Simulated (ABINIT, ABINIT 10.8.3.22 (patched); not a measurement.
# How the form of the self-energy moves the gap of MgS (F-43m)

Aim: compare treatments of exchange, screening and correlation for the gap of MgS (F-43m).

Calculated with ABINIT 10.8.3.22 (patched build); LDA and many-body steps on it, plane waves.

## (1) Set-up

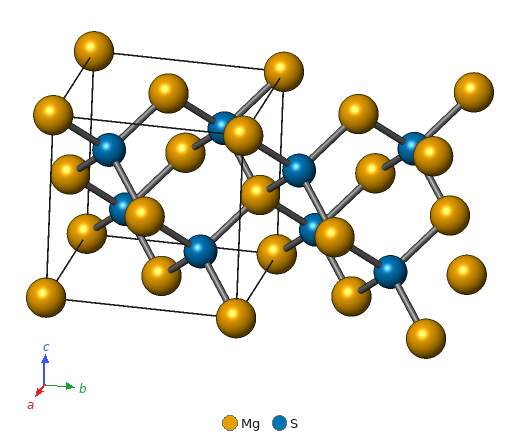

Start, viewed slightly off an axis; magnesium orange, sulfur blue. 1×2×1 cells are drawn. This picture shows the conventional cell, with its axes. Bonds to atoms that aren't drawn are left out. Some periodic images of atoms are drawn too.

The cell and positions are those that the Materials Project relaxed with its own functionals (PBE, PBE+U or r2SCAN), kept fixed. This is not the form that MgS usually takes at ambient conditions.

## (2) Empty states on the mesh, 4×4×4 mesh, 46 bands

This step: ABINIT 10.8.3.22 (patched build); DFT, LDA, plane waves, norm-conserving pseudopotentials.

The sums over transitions need many empty states on a uniform mesh; this step solves for them.

File run.abi:

```
acell 3*1.0 Angstrom
rprim 
  -0.000000000000 2.833120046800 2.833120046800
  2.833120046800 -0.000000000000 2.833120046800
  2.833120046800 2.833120046800 -0.000000000000
ntypat 2
znucl 12 16
natom 2
typat 1 2
xred 
  0.000000000000 0.000000000000 0.000000000000
  0.750000000000 0.750000000000 0.750000000000
pp_dirpath "pseudos"
pseudos "Mg.upf, S.upf"
ecut 38
ngkpt 4 4 4
nshiftk 1
shiftk 0 0 0
kptopt 1
chksymbreak 0
iscf -2
irdden 1
istwfk *1
nband 46
nbdbuf 4
tolwfr 1e-09
nstep 60
prtvol 0
indata_prefix "in"
outdata_prefix "out"
tmpdata_prefix "tmp"
```

Launch:

```
$ abinit run.abi > log
```

Numbers of over 12 decimals in the logs are rounded to 6 here.

Log:

```text
.Version 10.8.3.22 of ABINIT. v10.8.2 released Aug 2026.

 Symmetries : space group F-4 3 m (#216); Bravais cF (face-center cubic)
[... echo of the input left out ...]
== DATASET  1 ==================================================================
-   mpi_nproc: 1, omp_nthreads: -1 (-1 if OMP is not activated)

--- !DatasetInfo
iteration_state: {dtset: 1, }
dimensions: {natom: 2, nkpt: 8, mband: 46, nsppol: 1, nspinor: 1, nspden: 1, mpw: 3479, }
cutoff_energies: {ecut:  38.0, pawecutdg:  -1.0, }
[...]
0.97936    0.98531    0.98531    1.18207    1.18207    1.18207    1.35895    1.35895
   1.35895    1.40639    1.41816    1.41816    1.55787    1.55787    1.55787    1.60610
   1.60610    1.66536    1.66536    1.66536    1.67731    1.71250
 prteigrs : prtvol=0 or 1, do not print more k-points.

== END DATASET(S) ==============================================================
================================================================================

 -outvars: echo values of variables after computation  --------
            nband          46
             nkpt           8
          spgroup         216
 [... the other variables as echoed above ...]

 Calculation completed.
```

Elapsed: 19 s, on 1 MPI rank of Arm Neoverse V2, shared host; peak memory 0.08 GiB.

This step gave:

```
gap                                                           : 3.165 eV
k of the valence top                                          : 0, 0, 0
k of the conduction bottom                                    : 0, 0, 0
least direct gap                                              : 3.165 eV
k points computed                                             : 8
lowest point of the top converged band, above the valence top : 41.46 eV
```

On this mesh the gap is 3.165 eV.

The density comes from a self-consistent run that is not shown.

## (3) Screening, 4×4×4 mesh, 42 bands, screening to 122.5 eV

The RPA dielectric matrix is built and inverted for each q.

This step: RPA screening on LDA, plane waves, norm-conserving pseudopotentials.

Changes to run.abi since step 2:

```diff
@@ -20,10 +20,11 @@
 chksymbreak 0
-iscf -2
-irdden 1
 istwfk *1
-nband 46
-nbdbuf 4
-tolwfr 1e-09
-nstep 60
-prtvol 0
+occopt 1
+irdwfk 1
+optdriver 3
+nband 42
+ecuteps 4.5
+inclvkb 2
+awtr 1
+symchi 1
 indata_prefix "in"
```

Launch:

```
$ abinit run.abi > log
```

Log:

```text
.Version 10.8.3.22 of ABINIT. v10.8.2 released Aug 2026.

 Symmetries : space group F-4 3 m (#216); Bravais cF (face-center cubic)
[... echo of the input left out ...]
== DATASET  1 ==================================================================
-   mpi_nproc: 1, omp_nthreads: -1 (-1 if OMP is not activated)

--- !DatasetInfo
iteration_state: {dtset: 1, }
dimensions: {natom: 2, nkpt: 8, mband: 42, nsppol: 1, nspinor: 1, nspden: 1, mpw: 3479, }
cutoff_energies: {ecut:  38.0, pawecutdg:  -1.0, }
electrons: {nelect:   1.60000000E+01, charge:   0.00000000E+00, occopt:   1.00000000E+00, tsmear:   1.00000000E-02, }

 SCREENING: Calculation of the susceptibility and dielectric matrices

 Based on a program developped by R.W. Godby, V. Olevano, G. Onida, and L. Reining.
 Incorporated in ABINIT by V. Olevano, G.-M. Rignanese, and M. Torrent.
.Using double precision arithmetic ; gwpc =  8

[... cell and pseudopotentials left out ...]
--------------------------------------------------------------------------------

 ==== K-mesh for the wavefunctions ====
 Number of points in the irreducible wedge :     8
[... list of points left out ...]
 Together with 24 symmetry operations and time-reversal symmetry
 yields    64 points in the full Brillouin Zone.

 ==== Q-mesh for the screening function ====
 Number of points in the irreducible wedge :     8
[... list of points left out ...]
 Together with 24 symmetry operations and time-reversal symmetry
 yields    64 points in the full Brillouin Zone.

 setmesh: FFT mesh size selected  =    27x   27x   27
          total number of points  =        19683

 vcoul_init : cutoff-mode = AUXILIARY_FUNCTION
 q-points for optical limit:   1
     1)      0.000010    0.000020    0.000030

- screening: taking advantage of time-reversal symmetry
- Maximum band index for partially occupied states nbvw = 8
- Remaining bands to be divided among processors   nbcw = 34
- Number of bands treated by each node ~34

 Number of electrons calculated from density =   16.0000; Expected =   16.0000
 average of density, n =  0.052131
 r_s =    1.6606
 omega_plasma =   22.0244 [eV]

 calculating chi0 at frequencies [eV] :
  1    0.000000E+00    0.000000E+00
  2    0.000000E+00    2.202444E+01

--------------------------------------------------------------------------------
  q-point number  1        q = ( 0.000000, 0.000000, 0.000000) [r.l.u.]
--------------------------------------------------------------------------------
[... chi0 elements left out ...]
 For q-point:  0.000010 0.000020 0.000030
  dielectric constant =   4.3681
  dielectric constant without local fields =   5.1463

  Average fulfillment of the sum rule on Im[epsilon] for q-point    1 :     40.27  [%]
[... wings left out ...]
  q-point number  2        q = ( 0.250000, 0.000000, 0.000000) [r.l.u.]
--------------------------------------------------------------------------------
[... chi0 elements left out ...]
  Average fulfillment of the sum rule on Im[epsilon] for q-point    2 :     51.38  [%]

 [... 6 further q-points ...]
```

Elapsed: 13 s, on 1 MPI rank; peak memory 0.19 GiB.

This step gave:

```
ε∞ with local fields, on this mesh, along the program's q direction : 4.368
the same without local fields                                       : 5.146
plasma frequency                                                    : 22.02 eV
plane waves in the screening matrix                                 : 137
```

Local fields lower ε∞ by 15 %. On a Γ-centred mesh this coarse the value itself is usually too large, while a short band sum pulls it down.

## (4) G0W0, Godby-Needs plasmon pole

The self-energy is evaluated for the states that the input lists, and the levels follow from it, in one-shot runs by the linearised quasiparticle equation.

This step: G0W0 on LDA, plane waves, norm-conserving pseudopotentials.

Changes to run.abi since step 3:

```diff
@@ -23,8 +23,15 @@
 irdwfk 1
-optdriver 3
+optdriver 4
 nband 42
+gwcalctyp 0
+ecutsigx 38
+symsigma 1
+nkptgw 1
+kptgw 
+  0.0000000000 0.0000000000 0.0000000000
+bdgw 
+  6 12
 ecuteps 4.5
-inclvkb 2
-awtr 1
-symchi 1
+irdscr 1
+ppmodel 1
 indata_prefix "in"
```

Launch:

```
$ abinit run.abi > log
```

Log:

```text
.Version 10.8.3.22 of ABINIT. v10.8.2 released Aug 2026.

 Symmetries : space group F-4 3 m (#216); Bravais cF (face-center cubic)
[... echo of the input left out ...]
== DATASET  1 ==================================================================
-   mpi_nproc: 1, omp_nthreads: -1 (-1 if OMP is not activated)

--- !DatasetInfo
iteration_state: {dtset: 1, }
dimensions: {natom: 2, nkpt: 8, mband: 42, nsppol: 1, nspinor: 1, nspden: 1, mpw: 3479, }
cutoff_energies: {ecut:  38.0, pawecutdg:  -1.0, }
electrons: {nelect:   1.60000000E+01, charge:   0.00000000E+00, occopt:   1.00000000E+00, tsmear:   1.00000000E-02, }

 SIGMA: Calculation of the GW corrections

 Based on a program developped by R.W. Godby, V. Olevano, G. Onida, and L. Reining.
 Incorporated in ABINIT by V. Olevano, G.-M. Rignanese, and M. Torrent.
.Using double precision arithmetic ; gwpc =  8

[... cell and pseudopotentials left out ...]
--------------------------------------------------------------------------------

 ==== K-mesh for the wavefunctions ====
 Number of points in the irreducible wedge :     8
[... list of points left out ...]
 Together with 24 symmetry operations and time-reversal symmetry
 yields    64 points in the full Brillouin Zone.

 ==== Q-mesh for screening function ====
 Number of points in the irreducible wedge :     8
[... list of points left out ...]
 Together with 24 symmetry operations and time-reversal symmetry
 yields    64 points in the full Brillouin Zone.

 vcoul_init : cutoff-mode = AUXILIARY_FUNCTION
 q-points for optical limit:   1
     1)      0.000010    0.000020    0.000030
 setmesh: FFT mesh size selected  =    45x   45x   45
          total number of points  =        91125

 Number of electrons calculated from density =   16.0000; Expected =   16.0000
 average of density, n =  0.052131
 r_s =    1.6606
 omega_plasma =   22.0244 [eV]

 === KS Band Gaps ===
  >>>> For spin  1
   Minimum direct gap =   3.1654 [eV], located at k-point      :   0.0000  0.0000  0.0000
   Fundamental gap    =   3.1654 [eV], Top of valence bands at :   0.0000  0.0000  0.0000
                                       Bottom of conduction at :   0.0000  0.0000  0.0000
 SIGMA fundamental parameters:
 PLASMON POLE MODEL  1
 number of plane-waves for SigmaX                 3479
 number of plane-waves for SigmaC and W            137
 number of plane-waves for wavefunctions          3479
 number of bands                                    42
 number of independent spin polarizations            1
 number of spinorial components                      1
 number of k-points in IBZ                           8
 number of q-points in IBZ                           8
 number of symmetry operations                      24
 number of k-points in BZ                           64
 number of q-points in BZ                           64
 number of frequencies for dSigma/dE                 9
 frequency step for dSigma/dE [eV]                0.25
 number of omega for Sigma on real axis              0
 max omega for Sigma on real axis  [eV]           0.00
 zcut for avoiding poles [eV]                     0.10

 EPSILON^-1 parameters (SCR file):
 dimension of the eps^-1 matrix on file            137
 dimension of the eps^-1 matrix used               137
 number of plane-waves for wavefunctions          3479
 number of bands                                    42
 number of q-points in IBZ                           8
 number of frequencies                               2
 number of real frequencies                          1
 number of imag frequencies                          1

 matrix elements of self-energy operator (all in [eV])

 Perturbative Calculation

--- !SelfEnergy_ee
iteration_state: {dtset: 1, }
kpoint     : [   0.000,    0.000,    0.000, ]
spin       : 1
KS_gap     :    3.165
QP_gap     :    4.932
Delta_QP_KS:    1.767
data: !SigmaeeData |
     Band     E0 <VxcDFT>   SigX SigC(E0)      Z dSigC/dE  Sig(E)    E-E0       E
        6   1.305 -12.870 -16.221   2.211   0.779  -0.283 -13.759  -0.889   0.416
        7   1.305 -12.870 -16.221   2.211   0.779  -0.283 -13.759  -0.889   0.416
        8   1.305 -12.870 -16.221   2.211   0.779  -0.283 -13.759  -0.889   0.416
        9   4.470  -9.360  -5.069  -3.216   0.817  -0.224  -8.481   0.878   5.348
       10   9.041 -10.175  -4.841  -3.623   0.809  -0.236  -8.791   1.383  10.425
       11   9.041 -10.175  -4.841  -3.623   0.809  -0.236  -8.791   1.383  10.425
       12   9.041 -10.175  -4.841  -3.623   0.809  -0.236  -8.791   1.383  10.425

== END DATASET(S) ==============================================================
================================================================================

 -outvars: echo values of variables after computation  --------
           etotal      0.0000000000E+00
            nband          42
             nkpt           8
          spgroup         216
 [... the other variables as echoed above ...]

 Calculation completed.
```

Elapsed: 3.9 s, on 1 MPI rank; peak memory 0.22 GiB.

Numbers from this step:

| Quantity | Value |
| --- | --- |
| G0W0 gap on the points computed | 4.932 eV |
| starting gap on the mesh | 3.165 eV |
| k of the valence top | 0, 0, 0 |
| k of the conduction bottom | 0, 0, 0 |
| Z at the valence top | 0.779 |
| Z at the conduction bottom | 0.817 |
| least direct G0W0 gap on the computed points | 4.932 eV |

The gap on the mesh goes from 3.17 eV to 4.93 eV, a correction of +1.77 eV.

## (5) G0W0, Hybertsen-Louie plasmon pole

Changes to run.abi since step 4:

```diff
@@ -35,3 +35,3 @@
 irdscr 1
-ppmodel 1
+ppmodel 2
 indata_prefix "in"
```

Launch:

```
$ abinit run.abi > log
```

Log:

```text
.Version 10.8.3.22 of ABINIT. v10.8.2 released Aug 2026.

 Symmetries : space group F-4 3 m (#216); Bravais cF (face-center cubic)
[... echo of the input left out ...]
== DATASET  1 ==================================================================
-   mpi_nproc: 1, omp_nthreads: -1 (-1 if OMP is not activated)

--- !DatasetInfo
iteration_state: {dtset: 1, }
dimensions: {natom: 2, nkpt: 8, mband: 42, nsppol: 1, nspinor: 1, nspden: 1, mpw: 3479, }
cutoff_energies: {ecut:  38.0, pawecutdg:  -1.0, }
electrons: {nelect:   1.60000000E+01, charge:   0.00000000E+00, occopt:   1.00000000E+00, tsmear:   1.00000000E-02, }

 SIGMA: Calculation of the GW corrections

 Based on a program developped by R.W. Godby, V. Olevano, G. Onida, and L. Reining.
 Incorporated in ABINIT by V. Olevano, G.-M. Rignanese, and M. Torrent.
.Using double precision arithmetic ; gwpc =  8

[... cell and pseudopotentials left out ...]
--------------------------------------------------------------------------------

 ==== K-mesh for the wavefunctions ====
 Number of points in the irreducible wedge :     8
[... list of points left out ...]
 Together with 24 symmetry operations and time-reversal symmetry
 yields    64 points in the full Brillouin Zone.

 ==== Q-mesh for screening function ====
 Number of points in the irreducible wedge :     8
[... list of points left out ...]
 Together with 24 symmetry operations and time-reversal symmetry
 yields    64 points in the full Brillouin Zone.

 vcoul_init : cutoff-mode = AUXILIARY_FUNCTION
 q-points for optical limit:   1
     1)      0.000010    0.000020    0.000030
 setmesh: FFT mesh size selected  =    45x   45x   45
          total number of points  =        91125

 Number of electrons calculated from density =   16.0000; Expected =   16.0000
[...]
number of q-points in BZ                           64
 number of frequencies for dSigma/dE                 9
 frequency step for dSigma/dE [eV]                0.25
 number of omega for Sigma on real axis              0
 max omega for Sigma on real axis  [eV]           0.00
 zcut for avoiding poles [eV]                     0.10

 EPSILON^-1 parameters (SCR file):
 dimension of the eps^-1 matrix on file            137
 dimension of the eps^-1 matrix used               137
 number of plane-waves for wavefunctions          3479
 number of bands                                    42
 number of q-points in IBZ                           8
 number of frequencies                               2
 number of real frequencies                          1
 number of imag frequencies                          1

 matrix elements of self-energy operator (all in [eV])

 Perturbative Calculation

--- !SelfEnergy_ee
iteration_state: {dtset: 1, }
kpoint     : [   0.000,    0.000,    0.000, ]
spin       : 1
KS_gap     :    3.165
QP_gap     :    5.100
Delta_QP_KS:    1.935
data: !SigmaeeData |
     Band     E0 <VxcDFT>   SigX SigC(E0)      Z dSigC/dE  Sig(E)    E-E0       E
        6   1.305 -12.870 -16.221   1.899   0.851  -0.175 -14.106  -1.236   0.069
        7   1.305 -12.870 -16.221   1.899   0.851  -0.175 -14.106  -1.236   0.069
        8   1.305 -12.870 -16.221   1.899   0.851  -0.175 -14.106  -1.236   0.069
        9   4.470  -9.360  -5.069  -3.485   0.869  -0.151  -8.660   0.699   5.169
       10   9.041 -10.175  -4.841  -3.941   0.864  -0.158  -8.972   1.202  10.244
       11   9.041 -10.175  -4.841  -3.941   0.864  -0.158  -8.972   1.202  10.244
       12   9.041 -10.175  -4.841  -3.941   0.864  -0.158  -8.972   1.202  10.244

== END DATASET(S) ==============================================================
================================================================================

 -outvars: echo values of variables after computation  --------
           etotal      0.0000000000E+00
            nband          42
             nkpt           8
          spgroup         216
 [... the other variables as echoed above ...]

 Calculation completed.
```

Elapsed: 4.2 s, on 1 MPI rank; peak memory 0.22 GiB.

Numbers from this step:

| Quantity | Value |
| --- | --- |
| G0W0 gap on the points computed | 5.1 eV |
| starting gap on the mesh | 3.165 eV |
| k of the valence top | 0, 0, 0 |
| k of the conduction bottom | 0, 0, 0 |
| Z at the valence top | 0.851 |
| Z at the conduction bottom | 0.869 |
| least direct G0W0 gap on the computed points | 5.1 eV |

Against G0W0 in ABINIT (4×4×4 mesh, 42 bands, screening to 122.5 eV, Godby-Needs plasmon pole), the gap moves by +0.168 eV.

## (6) G0W0, von der Linden-Horsch plasmon pole

Changes to run.abi since step 5:

```diff
@@ -35,3 +35,3 @@
 irdscr 1
-ppmodel 2
+ppmodel 3
 indata_prefix "in"
```

Launch:

```
$ abinit run.abi > log
```

Log:

```text
.Version 10.8.3.22 of ABINIT. v10.8.2 released Aug 2026.

 Symmetries : space group F-4 3 m (#216); Bravais cF (face-center cubic)
[... echo of the input left out ...]
== DATASET  1 ==================================================================
-   mpi_nproc: 1, omp_nthreads: -1 (-1 if OMP is not activated)

--- !DatasetInfo
iteration_state: {dtset: 1, }
dimensions: {natom: 2, nkpt: 8, mband: 42, nsppol: 1, nspinor: 1, nspden: 1, mpw: 3479, }
cutoff_energies: {ecut:  38.0, pawecutdg:  -1.0, }
[...]
10   9.041 -10.175  -4.841  -3.831   0.871  -0.148  -8.866   1.308  10.350
       11   9.041 -10.175  -4.841  -3.831   0.871  -0.148  -8.866   1.308  10.350
       12   9.041 -10.175  -4.841  -3.831   0.871  -0.148  -8.866   1.308  10.350

== END DATASET(S) ==============================================================
================================================================================

 -outvars: echo values of variables after computation  --------
           etotal      0.0000000000E+00
            nband          42
             nkpt           8
          spgroup         216
 [... the other variables as echoed above ...]

 Calculation completed.
```

It took 2.8 s on 1 MPI rank; peak memory 0.22 GiB.

Numbers from this step:

```yaml
g0w0_gap_on_the_points_computed: 5.013 eV
starting_gap_on_the_mesh: 3.165 eV
k_of_the_valence_top: 0, 0, 0
k_of_the_conduction_bottom: 0, 0, 0
least_direct_g0w0_gap_on_the_computed_points: 5.013 eV
```

Against G0W0 in ABINIT (4×4×4 mesh, 42 bands, screening to 122.5 eV, Godby-Needs plasmon pole), the gap moves by +0.081 eV.

## (7) G0W0, Engel-Farid plasmon pole

Changes to run.abi since step 6:

```diff
@@ -35,3 +35,3 @@
 irdscr 1
-ppmodel 3
+ppmodel 4
 indata_prefix "in"
```

Launch:

```
$ abinit run.abi > log
```

Log:

```text
.Version 10.8.3.22 of ABINIT. v10.8.2 released Aug 2026.

 Symmetries : space group F-4 3 m (#216); Bravais cF (face-center cubic)
[... echo of the input left out ...]
== DATASET  1 ==================================================================
-   mpi_nproc: 1, omp_nthreads: -1 (-1 if OMP is not activated)

--- !DatasetInfo
iteration_state: {dtset: 1, }
dimensions: {natom: 2, nkpt: 8, mband: 42, nsppol: 1, nspinor: 1, nspden: 1, mpw: 3479, }
cutoff_energies: {ecut:  38.0, pawecutdg:  -1.0, }
[...]
10   9.041 -10.175  -4.841  -3.694   0.828  -0.208  -8.818   1.357  10.398
       11   9.041 -10.175  -4.841  -3.694   0.828  -0.208  -8.818   1.357  10.398
       12   9.041 -10.175  -4.841  -3.694   0.828  -0.208  -8.818   1.357  10.398

== END DATASET(S) ==============================================================
================================================================================

 -outvars: echo values of variables after computation  --------
           etotal      0.0000000000E+00
            nband          42
             nkpt           8
          spgroup         216
 [... the other variables as echoed above ...]

 Calculation completed.
```

The job ended after 2.9 s (1 MPI rank; peak memory 0.22 GiB).

This step gave:

```yaml
g0w0_gap_on_the_points_computed: 4.981 eV
starting_gap_on_the_mesh: 3.165 eV
k_of_the_valence_top: 0, 0, 0
k_of_the_conduction_bottom: 0, 0, 0
least_direct_g0w0_gap_on_the_computed_points: 4.981 eV
```

Against G0W0 in ABINIT (4×4×4 mesh, 42 bands, screening to 122.5 eV, Godby-Needs plasmon pole), the gap moves by +0.049 eV.

(Continued in part 2 of 2.)

[Paths, hosts, dates, memory and timing lines, banners, echoed tables and standing remarks are left out of the program output.]

[Logs are printed without paths, hosts, clocks, repeated set-up lines and the standing remarks that a program may print on its own settings, such as how far it seeks lower states.]

[Runs of the session that timed out or met a known fault of the program may be left out.]

[Hosts, paths, dates, database ids (printed as entryN), source tags and the programs' standing remarks are cut or masked in the printed files.]

[G0W0 gaps are taken among the corrected bands and points alone; a level outside them can change the order at an edge.]

[Where the unnamed code stands beside ABINIT at settings called matched, ABINIT's density can come from a denser mesh and the files from another edition; pairs whose starting gaps differed by over 0.03 eV were left out, so agreement reads better than it is.]
